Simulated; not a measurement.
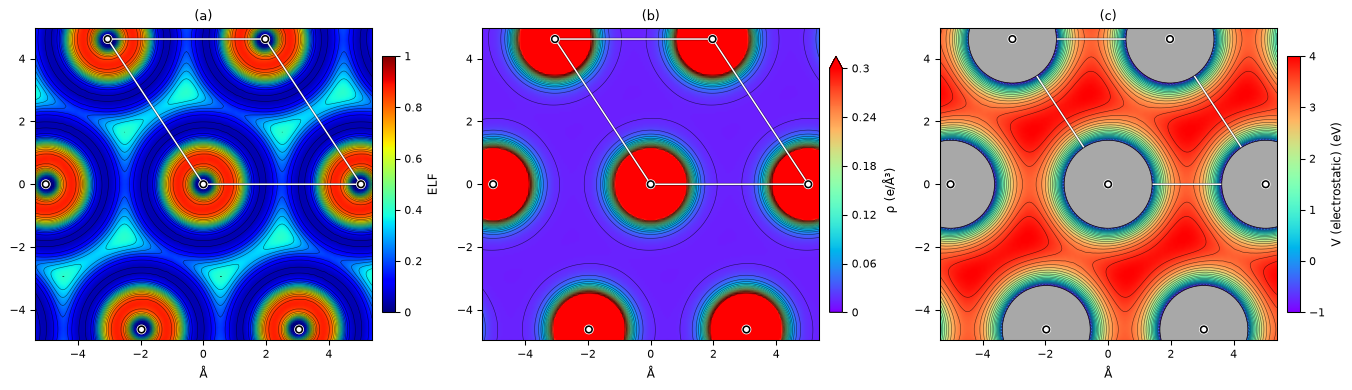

Figure. Rb. (a) ELF; (b) valence electron density; (c) electrostatic potential energy of an electron on the (11̄0) plane of the conventional cell. Circles mark the nuclei in the plane (Rb). Grey discs cover the atomic cores in the potential map.

Space group P-1; a structure from a database of computed crystals, not necessarily the ambient phase; changed on purpose from its base cell (cell strained at random at fixed volume).

The calculation used an electronic-structure code, Kohn-Sham DFT of a periodic cell, SVWN5, spin-orbit coupling, built-in PAW.

In a PAW calculation such maps are meaningful between the atoms, not at the nuclei.

```
Rb
1.0
     2.85393   -2.93307    2.74924
    -2.87728    2.94930    2.79205
    -2.91445   -3.00982   -2.76679
Rb
1
Direct
  0.00000 0.00000 0.00000
```

What does the map show?

Answer. The plane passes through Rb nuclei. Rb–Rb (5.02 Å): ρ is about 0.01 e/Å³ halfway; the ELF is about 0.20 at the midpoint (no shared electron pair shows on this line). Between the atoms the lowest density in this plane is 0.01 e/Å³. The features right at Rb lie inside the PAW spheres, where the map follows smoothed inner orbitals and isn't to be read closely. Outside the cores the potential energy rises away from the atoms and is highest about 2.9 Å from the nearest atoms; its zero is arbitrary.

Run time: the run behind this took 14 s (wall time) on 2 threads of Arm Neoverse V1. The host was shared, so the time is rough. The program was a development build.
